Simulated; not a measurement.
# How Li₂O absorbs light

Li₂O in the cubic space group Fm3̄m; a = 4.610 Å. The response was computed with PBEsol, from independent transitions between the bands, on a mesh of 12 × 12 × 12 k-points with the bands interpolated in between, with Gaussian lines of 0.17 eV full width. The curve follows from the dielectric function.

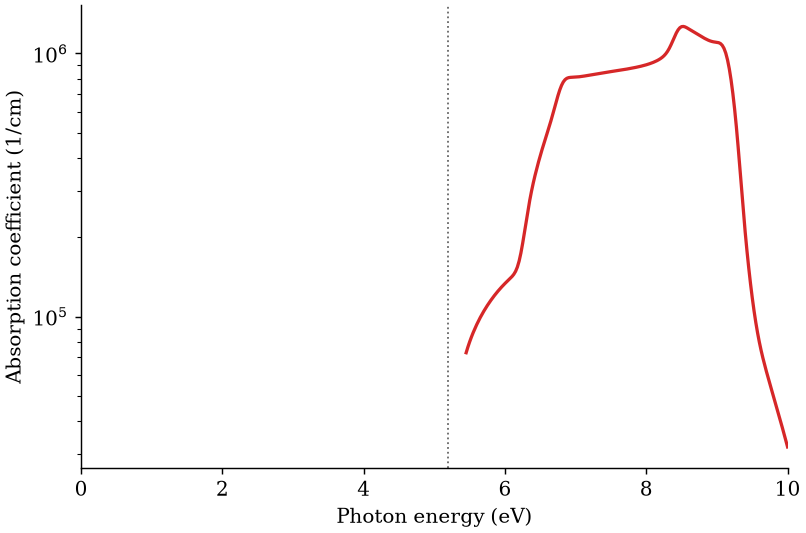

The dotted line marks the smallest vertical gap, 5.20 eV. The absorption curve is drawn from 5.4 eV on, since nearer the gap the width of the lines shapes it. At 6.5 eV the coefficient is 410000 per cm, so the intensity falls to 1/e within 24.4 nm.

No excitons are included, and in a crystal with so wide a gap they dominate the measured onset. Local fields are left out too. The smallest gap of all, 4.84 eV, is indirect; the weak absorption that sets in there needs phonons and is missing here. PBEsol as a rule gives too small gaps, so direct absorption probably starts at a higher energy in the real crystal.

Measured cost: 4 s on 4 threads of Arm Neoverse V1, shared host (SCF, optical response and bands, PBEsol, Li2O, 3 atoms, k-mesh 8×8×8, cutoff 420 eV, dense mesh 12×12×12).
